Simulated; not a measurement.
# Lu_Si in Si3N4 (P6_3/m), charge +1

Wanted: the geometry of Lu_Si at charge +1 in Si3N4 (P6_3/m), and the states that it brings. We take a cell of 126 host atoms with 1 Si taken out and 1 Lu put in.

Method: plane-wave PAW DFT, PBEsol; relaxation and single points of a defect supercell at fixed charge in a uniform background.

### Step 1. Set-up

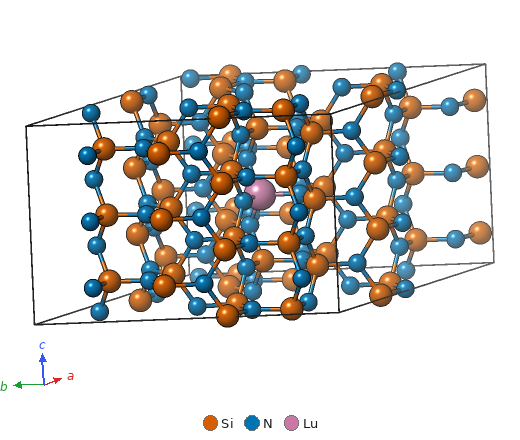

The cell as given, from a free direction (silicon orange, nitrogen blue, lutetium pink). Some periodic images of atoms are drawn too.

The cell holds 126 atoms: 53 Si, 72 N and 1 Lu. Its edges and angles: a = 13.206 Å, b = 13.206 Å, c = 8.731 Å, α = 90.0°, β = 90.0°, γ = 120.0°. It derives from Si3N4 (space group P6_3/m). Nearest the centre at fractional (0.353, 0.473, 0.583): Lu44 at 0.00 Å, N62 at 1.73 Å, N113 at 1.74 Å, N71 at 1.74 Å, N67 at 1.74 Å, Si86 at 2.91 Å, Si2 at 2.91 Å, Si56 at 3.00 Å. The cell carries charge +1.

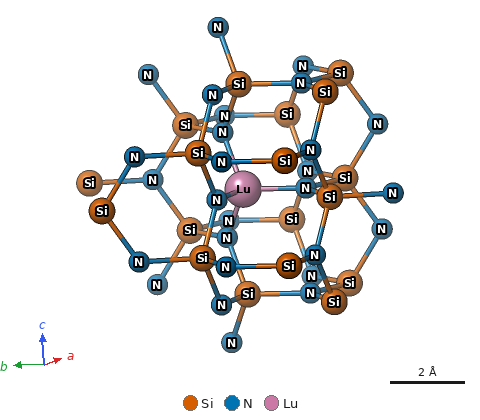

The atoms within 5 Å of the centre.

Screening for the image-charge correction: ε∞ = (4.29, 4.29, 4.37), ε0 = (8.29, 8.29, 8.25), from a response run on this crystal (DFPT, PBEsol) at that run's own cell.

The cell's shortest repeat is 8.7 Å.

The run is spin-polarised, with the moment locked to 2 μB.

### Step 2. Relaxing the atoms, PBEsol

Random displacements of about 0.05 Å break the site symmetry at the start, so that the relaxation can reach a distorted minimum if there is one. Forces are taken at one point at (¼, ¼, ¼). The cell holds 1 electron fewer than the neutral one, with a uniform background that keeps it neutral on the whole. The moment is locked at 2 μB to get this spin state; other moments, where tried, are runs of their own.

Input file qp1_M2.relax/input.yaml:

```yaml
crystal:
  lattice:
    - [11.43668588, 6.60297367, 0.0]
    - [-11.43668588, 6.60297367, 0.0]
    - [0.0, 0.0, 2.91025578]
  atoms:
    - { symbol: Si, position: [0.01950046, 0.80655545, 0.75] }
    - { symbol: Si, position: [0.3528338, 0.47322211, 0.75] }
    - { symbol: Si, position: [0.68616713, 0.13988878, 0.75] }
    - { symbol: Si, position: [0.21294502, 0.01950046, 0.25] }
    - { symbol: Si, position: [0.54627835, 0.68616713, 0.25] }
    - { symbol: Si, position: [0.87961168, 0.3528338, 0.25] }
    - { symbol: Si, position: [0.13988878, 0.45372165, 0.25] }
    - { symbol: Si, position: [0.47322211, 0.12038832, 0.25] }
    - { symbol: Si, position: [0.80655545, 0.78705498, 0.25] }
    - { symbol: Si, position: [0.19344455, 0.21294502, 0.75] }
    - { symbol: Si, position: [0.52677789, 0.87961168, 0.75] }
    - { symbol: Si, position: [0.86011122, 0.54627835, 0.75] }
    - { symbol: Si, position: [0.12038832, 0.6471662, 0.75] }
    - { symbol: Si, position: [0.45372165, 0.31383287, 0.75] }
    - { symbol: Si, position: [0.78705498, 0.98049954, 0.75] }
    - { symbol: Si, position: [0.31383287, 0.86011122, 0.25] }
    - { symbol: Si, position: [0.6471662, 0.52677789, 0.25] }
    - { symbol: Si, position: [0.98049954, 0.19344455, 0.25] }
    - { symbol: "N", position: [0.0, 0.66666667, 0.75] }
    - { symbol: "N", position: [0.33333333, 0.33333333, 0.75] }
    - { symbol: "N", position: [0.66666667, 0.0, 0.75] }
    - { symbol: "N", position: [0.0, 0.33333333, 0.25] }
    - { symbol: "N", position: [0.33333333, 0.0, 0.25] }
    - { symbol: "N", position: [0.66666667, 0.66666667, 0.25] }
    - { symbol: "N", position: [0.21345843, 0.45653274, 0.75] }
    - { symbol: "N", position: [0.54679176, 0.12319941, 0.75] }
    - { symbol: "N", position: [0.8801251, 0.78986608, 0.75] }
    - { symbol: "N", position: [0.09025902, 0.8801251, 0.25] }
    - { symbol: "N", position: [0.42359235, 0.54679176, 0.25] }
    - { symbol: "N", position: [0.75692569, 0.21345843, 0.25] }
    - { symbol: "N", position: [0.12319941, 0.57640765, 0.25] }
    - { symbol: "N", position: [0.45653274, 0.24307431, 0.25] }
    - { symbol: "N", position: [0.78986608, 0.90974098, 0.25] }
    - { symbol: "N", position: [0.21013392, 0.09025902, 0.75] }
    - { symbol: "N", position: [0.54346726, 0.75692569, 0.75] }
    - { symbol: "N", position: [0.87680059, 0.42359235, 0.75] }
    - { symbol: "N", position: [0.1198749, 0.21013392, 0.25] }
    - { symbol: "N", position: [0.45320824, 0.87680059, 0.25] }
    - { symbol: "N", position: [0.78654157, 0.54346726, 0.25] }
    - { symbol: "N", position: [0.24307431, 0.78654157, 0.75] }
    - { symbol: "N", position: [0.57640765, 0.45320824, 0.75] }
    - { symbol: "N", position: [0.90974098, 0.1198749, 0.75] }
  supercell: [1, 1, 3]
  defects: [{ substitution: { at: 43, symbol: Lu } }]
total_charge: 1
basis:
  ecutwfc: 420
  xc_grid: 2
hamiltonian:
  xc: pbesol
  pseudopotentials: { kind: paw, paw: { folder: soft_1 }, xc_functional: pbe }
kpoints:
  mp_grid: { grid: [1, 1, 1], shift: [0.25, 0.25, 0.25] }
magnetization:
  spin_polarized: true
  initial_magnetization: 2
  spin_locking: { lock_magnetization: hard }
scf:
  occupations: { method: fixed }
  max_iter: 60
output:
  forces: true
  charged_corrections: { epsilon: [4.29, 4.29, 4.37], static_epsilon: [8.29, 8.29, 8.25] }
relax:
  f_tol: 0.02
  max_steps: 80
  random_displacement: { amplitude: 0.05, seed: 6703 }
checkpoint:
  write: "../qp1_M2.relax.run"
  compress: false
  write_wavefunctions: true
  write_every: 100000
```

The run is started by

```sh
$ dft run input.yaml --threads 4 --pin off --max-ram 15073MiB --backend cpu --events-out ev --progress --plain --runs-dir out
```

Numbers of over 12 decimals in the logs are rounded to 6 here.

What it wrote:

```text
[... repeated set-up lines and file paths are left out, and long positions are rounded to six places ...]
Engine: dft, x86_64-unknown-linux-gnu
Pseudopotentials: kind: paw
Pseudopotential: Si, paw, valence charge 4, recommended cutoff 420 eV (normal), soft_1/Si.paw
Pseudopotential: N, paw, valence charge 5, recommended cutoff 420 eV (normal), soft_1/N.paw
Pseudopotential: Lu, paw, valence charge 25, recommended cutoff 420 eV (normal), soft_1/Lu.paw
Functional definition: PBEsol
  exchange = pbesol_x
  correlation = pbesol_c
Crystal: 126 atoms, lattice volume = 1318.628 Å³
Basis set: ecut = 420 eV, 25805 PW (Γ), exchange–correlation on 180×180×120 points (8 copies of the dense FFT grid, shifted against one another)
Bands: 425, of which v1, the nominal top of the filled ones, is band 298 counted from 1 (297 counted from 0)
Symmetry: 1 space group operations
k-points: 1
Non-local potential: Si, projectors of the file, l = 0: 2, l = 1: 2, l = 2: 1
Non-local potential: N, projectors of the file, l = 0: 2, l = 1: 2, l = 2: 1
Non-local potential: Lu, projectors of the file, l = 0: 3, l = 1: 2, l = 2: 2, l = 3: 3
PAW form: soft (Blöchl's): semilocal exchange-correlation on the pseudo side does not see the compensation charge
PAW frozen core: Si, regenerated for the run's functional, and the local potential with it (the file was generated under x = pbe(κ = 0.804, μ = 0.219515), c = pbe(β = 0.066725))
PAW frozen core: N, regenerated for the run's functional, and the local potential with it (the file was generated under x = pbe(κ = 0.804, μ = 0.219515), c = pbe(β = 0.066725))
PAW frozen core: Lu, regenerated for the run's functional, and the local potential with it (the file was generated under x = pbe(κ = 0.804, μ = 0.219515), c = pbe(β = 0.066725))
PAW one-centre angular grid: Si, 110 points (default); XC on 64 Gauss nodes
PAW one-centre angular grid: N, 110 points (default); XC on 64 Gauss nodes
PAW one-centre angular grid: Lu, 590 points (default); XC on 64 Gauss nodes
Initial density: superposition of atomic densities (chi_scale 0.1, normalization cell, long waves kept (reshape's long-wave potential 0.70 eV rms))
Starting moments: Σ|m| = 2 μB on 126 of 126 sites
Initial wavefunctions: pseudopotential atomic-orbital guess
Functional: x = pbesol(κ = 0.804, μ = 0.123457), c = pbesol(β = 0.046)
SCF iter   1: F=—  HF=-75075.464260 eV  |F-HF|=—  |Δ(HF+E_count)|=         —  Δρ=7.74e-2 (↑7.74e-2 ↓7.58e-2)  dr2=4.46e2  dr2_m=1.93e-1  M=2.000 μB ∫|m|=2.015 μB  β_m=0.30  ethr=3.10e-3  ⟨swp⟩=4.0  Hψ=3366  notcnv=0  defer=248
preconditioner: auto → Resta (q_TF=auto, 2.390 Å⁻¹)  ε∞=3.6  [insulator: Δε(μ)=0.044 eV  Ē_g=15.307 eV  n_scr=294 (ndim 8)  ℏωp=24.8 eV  f_vac=0.010  ε∞_Penn≈3.6]
spin=Collinear: Resta preconditioning applied to the charge; magnetization (m = ρ↑ − ρ↓) channel mixes plain (no charge-response kernel on spin).
SCF iter   2: F=—  HF=-74981.566478 eV  |F-HF|=—  |Δ(HF+E_count)|=    9.39e1  Δρ=4.06e-2 (↑4.06e-2 ↓4.03e-2)  dr2=1.13e2  dr2_m=8.87e-2  M=2.000 μB ∫|m|=2.035 μB  β_m=0.44  ethr=3.10e-3  ⟨swp⟩=3.5  Hψ=1481  notcnv=0  defer=249
SCF iter   3: F=—  HF=-74951.659784 eV  |F-HF|=—  |Δ(HF+E_count)|=    2.99e1  Δρ=2.04e-2 (↑1.66e-2 ↓2.04e-2)  dr2=1.71e1  dr2_m=2.86e-1  M=2.000 μB ∫|m|=2.173 μB  β_m=0.42  ethr=3.10e-3  ⟨swp⟩=5.5  Hψ=2614  notcnv=0  defer=249
SCF iter   4: F=—  HF=-74949.426305 eV  |F-HF|=—  |Δ(HF+E_count)|=    2.23e0  Δρ=2.16e-2 (↑1.03e-2 ↓2.16e-2)  dr2=9.45e0  dr2_m=9.71e-1  M=2.000 μB ∫|m|=2.274 μB  β_m=0.54  ethr=2.86e-3  ⟨swp⟩=5.0  Hψ=1660  notcnv=0  defer=251
SCF iter   5: F=—  HF=-74950.711033 eV  |F-HF|=—  |Δ(HF+E_count)|=    1.28e0  Δρ=1.67e-2 (↑6.57e-3 ↓1.67e-2)  dr2=1.13e1  dr2_m=5.25e-1  M=2.000 μB ∫|m|=2.180 μB  β_m=0.45  ethr=1.59e-3  ⟨swp⟩=3.5  Hψ=1348  notcnv=0  defer=249
SCF iter   6: F=—  HF=-74949.108004 eV  |F-HF|=—  |Δ(HF+E_count)|=    1.60e0  Δρ=1.04e-2 (↑3.63e-3 ↓1.04e-2)  dr2=3.57e0  dr2_m=3.19e-1  M=2.000 μB ∫|m|=2.106 μB  β_m=0.44  ethr=1.59e-3  ⟨swp⟩=2.5  Hψ=1340  notcnv=0  defer=249
SCF iter   7: F=—  HF=-74948.887143 eV  |F-HF|=—  |Δ(HF+E_count)|=   2.21e-1  Δρ=7.40e-3 (↑2.05e-3 ↓7.40e-3)  dr2=1.75e0  dr2_m=1.70e-1  M=2.000 μB ∫|m|=2.142 μB  β_m=0.37  ethr=5.99e-4  ⟨swp⟩=3.0  Hψ=765  notcnv=0  defer=249
SCF iter   8: F=—  HF=-74948.799919 eV  |F-HF|=—  |Δ(HF+E_count)|=   8.72e-2  Δρ=2.15e-3 (↑1.38e-3 ↓2.15e-3)  dr2=1.09e-1  dr2_m=2.34e-2  M=2.000 μB ∫|m|=2.103 μB  β_m=0.55  ethr=2.94e-4  ⟨swp⟩=2.5  Hψ=742  notcnv=0  defer=250
SCF iter   9: F=—  HF=-74948.816940 eV  |F-HF|=—  |Δ(HF+E_count)|=   1.70e-2  Δρ=2.82e-3 (↑9.11e-4 ↓2.82e-3)  dr2=2.81e-1  dr2_m=2.66e-2  M=2.000 μB ∫|m|=2.116 μB  β_m=0.55  ethr=1.82e-5  ⟨swp⟩=4.5  Hψ=1212  notcnv=0  defer=250
SCF iter  10: F=—  HF=-74948.818477 eV  |F-HF|=—  |Δ(HF+E_count)|=   1.54e-3  Δρ=2.46e-3 (↑3.51e-4 ↓2.46e-3)  dr2=1.36e-1  dr2_m=1.77e-2  M=2.000 μB ∫|m|=2.115 μB  β_m=0.54  ethr=1.82e-5  ⟨swp⟩=3.0  Hψ=1209  notcnv=0  defer=250
SCF iter  11: F=—  HF=-74948.814052 eV  |F-HF|=—  |Δ(HF+E_count)|=   4.43e-3  Δρ=5.17e-4 (↑2.11e-4 ↓5.17e-4)  dr2=6.85e-3  dr2_m=7.00e-4  M=2.000 μB ∫|m|=2.124 μB  β_m=0.51  ethr=1.82e-5  ⟨swp⟩=3.0  Hψ=1206  notcnv=0  defer=250
SCF iter  12: F=—  HF=-74948.814312 eV  |F-HF|=—  |Δ(HF+E_count)|=   2.60e-4  Δρ=3.03e-4 (↑1.24e-4 ↓3.03e-4)  dr2=2.68e-3  dr2_m=1.67e-4  M=2.000 μB ∫|m|=2.123 μB  β_m=0.52  ethr=1.15e-6  ⟨swp⟩=2.0  Hψ=1448  notcnv=0  defer=250
SCF iter  13: F=—  HF=-74948.815029 eV  |F-HF|=—  |Δ(HF+E_count)|=   7.17e-4  Δρ=1.97e-4 (↑6.89e-5 ↓1.97e-4)  dr2=1.01e-3  dr2_m=1.14e-4  M=2.000 μB ∫|m|=2.124 μB  β_m=0.56  ethr=4.50e-7  ⟨swp⟩=2.0  Hψ=1201  notcnv=0  defer=250
SCF iter  14: F=—  HF=-74948.815421 eV  |F-HF|=—  |Δ(HF+E_count)|=   3.92e-4  Δρ=1.92e-4 (↑6.37e-5 ↓1.92e-4)  dr2=1.07e-3  dr2_m=8.75e-5  M=2.000 μB ∫|m|=2.124 μB  β_m=0.48  ethr=1.70e-7  ⟨swp⟩=2.0  Hψ=1053  notcnv=0  defer=250
SCF iter  15: F=—  HF=-74948.815605 eV  |F-HF|=—  |Δ(HF+E_count)|=   1.85e-4  Δρ=1.29e-4 (↑2.46e-5 ↓1.29e-4)  dr2=3.74e-4  dr2_m=4.19e-5  M=2.000 μB ∫|m|=2.124 μB  β_m=0.43  ethr=1.70e-7  ⟨swp⟩=2.0  Hψ=791  notcnv=0  defer=250
SCF iter  16: F=—  HF=-74948.815652 eV  |F-HF|=—  |Δ(HF+E_count)|=   4.66e-5  Δρ=3.75e-5 (↑9.95e-6 ↓3.75e-5)  dr2=5.78e-5  dr2_m=4.00e-6  M=2.000 μB ∫|m|=2.124 μB  β_m=0.38  ethr=6.28e-8  ⟨swp⟩=2.0  Hψ=754  notcnv=0  defer=250
SCF iter  17: F=—  HF=-74948.815660 eV  |F-HF|=—  |Δ(HF+E_count)|=   8.36e-6  Δρ=2.26e-5 (↑7.73e-6 ↓2.26e-5)  dr2=1.48e-5  dr2_m=1.71e-6  M=2.000 μB ∫|m|=2.124 μB  β_m=0.40  ethr=9.70e-9  ⟨swp⟩=2.5  Hψ=911  notcnv=0  defer=250
[...]
SCF iter   1: F=—  HF=-74959.942352 eV  |F-HF|=—  |Δ(HF+E_count)|=         —  Δρ=4.58e-4 (↑3.89e-4 ↓4.58e-4)  dr2=1.04e-2  dr2_m=1.82e-4  M=2.000 μB ∫|m|=2.154 μB  β_m=0.30  ethr=3.65e-5  ⟨swp⟩=4.5  Hψ=1484  notcnv=0  defer=250
SCF iter   2: F=—  HF=-74959.940998 eV  |F-HF|=—  |Δ(HF+E_count)|=   1.35e-3  Δρ=4.12e-4 (↑2.36e-4 ↓4.12e-4)  dr2=5.70e-3  dr2_m=3.37e-4  M=2.000 μB ∫|m|=2.155 μB  β_m=0.33  ethr=1.75e-6  ⟨swp⟩=2.0  Hψ=1448  notcnv=0  defer=250
SCF iter   3: F=—  HF=-74959.940625 eV  |F-HF|=—  |Δ(HF+E_count)|=   3.72e-4  Δρ=3.63e-4 (↑1.60e-4 ↓3.63e-4)  dr2=5.89e-3  dr2_m=2.72e-4  M=2.000 μB ∫|m|=2.154 μB  β_m=0.29  ethr=9.57e-7  ⟨swp⟩=2.0  Hψ=1203  notcnv=0  defer=250
SCF iter   4: F=—  HF=-74959.940194 eV  |F-HF|=—  |Δ(HF+E_count)|=   4.31e-4  Δρ=1.08e-4 (↑8.34e-5 ↓1.08e-4)  dr2=3.26e-4  dr2_m=2.08e-5  M=2.000 μB ∫|m|=2.154 μB  β_m=0.36  ethr=9.57e-7  ⟨swp⟩=2.0  Hψ=1147  notcnv=0  defer=250
SCF iter   5: F=—  HF=-74959.940184 eV  |F-HF|=—  |Δ(HF+E_count)|=   1.00e-5  Δρ=6.23e-5 (↑5.07e-5 ↓6.23e-5)  dr2=9.46e-5  dr2_m=5.57e-6  M=2.000 μB ∫|m|=2.154 μB  β_m=0.48  ethr=5.47e-8  ⟨swp⟩=2.0  Hψ=1202  notcnv=0  defer=247
SCF iter   6: F=—  HF=-74959.939683 eV  |F-HF|=—  |Δ(HF+E_count)|=   5.01e-4  Δρ=2.18e-5 (↑1.38e-5 ↓2.18e-5)  dr2=1.48e-5  dr2_m=7.16e-7  M=2.000 μB ∫|m|=2.154 μB  β_m=0.44  ethr=1.59e-8  ⟨swp⟩=2.0  Hψ=1202  notcnv=0  defer=244
SCF iter   7: F=—  HF=-74959.939680 eV  |F-HF|=—  |Δ(HF+E_count)|=   2.44e-6  Δρ=4.97e-6 (↑4.34e-6 ↓4.97e-6)  dr2=8.17e-7  dr2_m=3.85e-8  M=2.000 μB ∫|m|=2.154 μB  β_m=0.46  ethr=2.48e-9  ⟨swp⟩=2.0  Hψ=1202  notcnv=0  defer=244
SCF iter   8: F=—  HF=-74959.939680 eV  |F-HF|=—  |Δ(HF+E_count)|=   4.87e-8  Δρ=3.27e-6 (↑2.64e-6 ↓3.27e-6)  dr2=3.56e-7  dr2_m=2.64e-8  M=2.000 μB ∫|m|=2.154 μB  β_m=0.50  ethr=1.37e-10  ⟨swp⟩=2.0  Hψ=1202  notcnv=0  defer=244
SCF iter   9: F=—  HF=-74959.939680 eV  |F-HF|=—  |Δ(HF+E_count)|=   1.05e-7  Δρ=2.50e-6 (↑1.43e-6 ↓2.50e-6)  dr2=2.06e-7  dr2_m=1.60e-8  M=2.000 μB ∫|m|=2.154 μB  β_m=0.51  ethr=5.98e-11  ⟨swp⟩=2.0  Hψ=1202  notcnv=0  defer=244
iter 10 did not close the SCF: its close was put off for a magnetic moment that had not settled (scf_convergence_deferred on its scf_iter line)
SCF iter  10: F=-74959.939680 eV  HF=-74959.939680 eV  |F-HF|=1.53e-8  |Δ(HF+E_count)|=   4.29e-8  Δρ=1.05e-6 (↑5.93e-7 ↓1.05e-6)  dr2=4.78e-8  dr2_m=2.73e-9  M=2.000 μB ∫|m|=2.154 μB  β_m=0.50  ethr=1.68e-11  ⟨swp⟩=2.0  Hψ=2621  notcnv=0
SCF iter  11: F=-74959.939680 eV  HF=-74959.939680 eV  |F-HF|=2.21e-9  |Δ(HF+E_count)|=   9.08e-9  Δρ=3.79e-7 (↑3.16e-7 ↓3.79e-7)  dr2=6.08e-9  dr2_m=1.21e-10  M=2.000 μB ∫|m|=2.154 μB  ethr=8.01e-12  ⟨swp⟩=2.0  Hψ=2059  notcnv=0
SCF 8 converged in 11 iterations: F = -74959.939680 eV  dr2 = 6.08e-9
relax step   8: F+E_penalty+E_count = -74959.93968036 eV  Δ(F+E_penalty+E_count) = -1.492e-3 eV  max|allowed force component| = 1.382e-2 eV/Å  Δτ_max = 0.0087 Å  (11 SCF iters, accepted)
NSCF: frozen V_eff on 1 k-points
the band table was solved once a step of the walk had ended and its energy, with any forces and stress, was formed, with the checks that follow a solve (4408 applications of the Hamiltonian). They found nothing against the state; [...]
SCF converged after 11 iterations
Stability checked in part: among states of this total moment the steps that led to this state did not find it unstable. No probe was made; neither looks for a lower state of another moment (fixed_total_moment; see scf.lower_state_search)
Magnetization: 2.0000 μB (299.0000 up, 297.0000 down)
Absolute magnetization: 2.1587 μB (∫|ρ↑−ρ↓|, with the PAW one-centre terms)
Spin contamination: 0.0019 ħ² per cell (⟨S²⟩ above its minimum at these occupations)
Per-site moments (μB) at R_I (Å): [(-0.000139699, 0.710753), (-1.0766474320238817e-5, 0.687792), (-8.617844425363709e-5, 0.709591), [... 123 left out ...]
Free energy (F): -74959.939680 eV
Harris-Foulkes:  -74959.939680 eV  (|F-HF|=2.21e-9)
Internal energy: -74959.939680 eV  (E = F + TS)
E sigma→0 (E₀):  -74959.939680 eV
Fermi energy:    8.059192 (↑ 8.059192, ↓ 8.019231) eV
--- Per-component energies (eV) ---
  E_band       = 489.321401
  E_kinetic    = 12337.628465
  E_local      = -27855.034350  (includes V_loc(G=0)·N_el)
  E_nonlocal   = 4338.215081
  E_hartree    = 10662.109681
  E_xc         = -7522.608298
  E_vxc        = -8333.424859  (∫ρ·V_xc dr)
  E_paw        = -42598.185637  (= ΣΔE_a)
  E_vpaw       = -1322.348227  (= ΣTr[D̂ρ^β])
  E_aug_tail   = 0.064650  (compensation charges beyond the density's cutoff)
  E_ewald      = -24327.016988
  E_core_change = 4.887716  (= ΣΔE_core)
  E_smearing   = -0.000000  (= −TS)
  E_closure    = 0.000000  (closes the sum)
  E_deformation_potential = 16.534833  (in the stress; not in F)
  Σ components = -74959.939680   (vs F -74959.939680, Δ=0.00e0)
--- Forces (eV/Å), atoms counted from 1 ---
  atom   1  Si     0.00353327    -0.00274910    -0.00190809
  atom   2  Si    -0.01285507     0.01222064    -0.00948712
  [... 41 atoms left out ...]
  atom  44  Lu     0.01381950    -0.01279122     0.01029573
  [... 2 atoms left out ...]
  atom  47  Si    -0.00082415     0.00276390    -0.00701540
  [... 4 atoms left out ...]
  atom  52  Si     0.00006727     0.00378035     0.00454986
  [... 3 atoms left out ...]
  atom  56  Si    -0.00503524    -0.00471459     0.00896585
  [... 5 atoms left out ...]
  atom  62  N     -0.00936405     0.00804844    -0.00117443
  [... 4 atoms left out ...]
  atom  67  N     -0.00384083     0.00339608     0.00195756
  [... 3 atoms left out ...]
  atom  71  N     -0.00243002     0.00266313    -0.00673877
  [... 14 atoms left out ...]
  atom  86  Si     0.00089268    -0.00925162     0.00570010
  [... 26 atoms left out ...]
  atom 113  N     -0.00258548     0.00427659     0.00171472
  [... 13 atoms left out ...]
  max |Σ_I F_I| component: 5.45e-6 eV/Å
--- Charged-cell corrections in eV (Makov–Payne, q = +1.000 e, ε = [8.290, 8.290, 8.250]) ---
  F (periodic)     = -74959.939680  (uncorrected; the corrections below are reported, never added to it)
  E_corr1          = +0.218289  (monopole, q²α_M/2ε̄L, of the cell on which ε is isotropic)
  F Makov-Payne    = -74959.721391  (F + E_corr1; no measured alignment; for a localised charge, not one spread in a band: unchecked)
  no potential alignment in this run, which stands beside a crystal: run the host's input off dft write-host-input, and read the two finished runs by dft place-levels (neither reads a slab, a wire or a sheet, whose cell leaves a vacuum)
--- Band table (eV) ---
  k-point 0 ↑: bands = ["-45.0604", "-16.2601", "-16.1648", "-16.0772", [... 417 left out ...] "17.3118", "17.3329", "17.3760", "17.3966"]
  k-point 0 ↓: bands = ["-45.0509", "-16.2551", "-16.1535", "-16.0707", [... 417 left out ...] "17.3234", "17.3448", "17.3880", "17.4077"]
--- Relaxed structure (8 steps of the walk, 6 accepted, 0 SCFs on fresh bases) ---
  F+E_penalty+E_count = -74959.93968036 eV   max|allowed force component| = 1.382e-2 eV/Å
  atoms:
    - { symbol: Si, position: [0.019177, 0.805243, 0.247979] }
    - { symbol: Si, position: [0.354139, 0.477916, 0.245209] }
    [... 41 atoms left out ...]
    - { symbol: Lu, position: [0.364061, 0.471618, 0.582310] }
    [... 2 atoms left out ...]
    - { symbol: Si, position: [0.555867, 0.695717, 0.410483] }
    [... 4 atoms left out ...]
    - { symbol: Si, position: [0.184427, 0.197035, 0.583715] }
    [... 3 atoms left out ...]
    - { symbol: Si, position: [0.458728, 0.306652, 0.583831] }
    [... 5 atoms left out ...]
    - { symbol: N, position: [0.327613, 0.299660, 0.584956] }
    [... 4 atoms left out ...]
    - { symbol: N, position: [0.199213, 0.455056, 0.583140] }
    [... 3 atoms left out ...]
    - { symbol: N, position: [0.440737, 0.561036, 0.386546] }
    [... 14 atoms left out ...]
    - { symbol: Si, position: [0.354109, 0.478145, 0.920440] }
    [... 26 atoms left out ...]
    - { symbol: N, position: [0.440222, 0.560712, 0.778638] }
    [... 13 atoms left out ...]
```

Run time: 8.6 min. Hardware: 4 threads of Intel Xeon Platinum 8259CL at 2.50GHz (Skylake/Cascade Lake), shared host; peak memory 5.8 GiB; 34 min of CPU time.

(Continued in part 2 of 2.)

[Logs are printed without paths, hosts, clocks, repeated set-up lines and the standing remarks that a program may print on its own settings, such as how far it seeks lower states.]

[Hosts, paths, dates, database ids (printed as entryN), source tags and the programs' standing remarks are cut or masked in the printed files.]

[A defect's name tells the site on which it was built; relaxed atoms can leave that site.]

[For some hosts the program warned that the k-mesh of the response run may be too coarse for force constants and the static dielectric constant; such warnings are not shown here.]
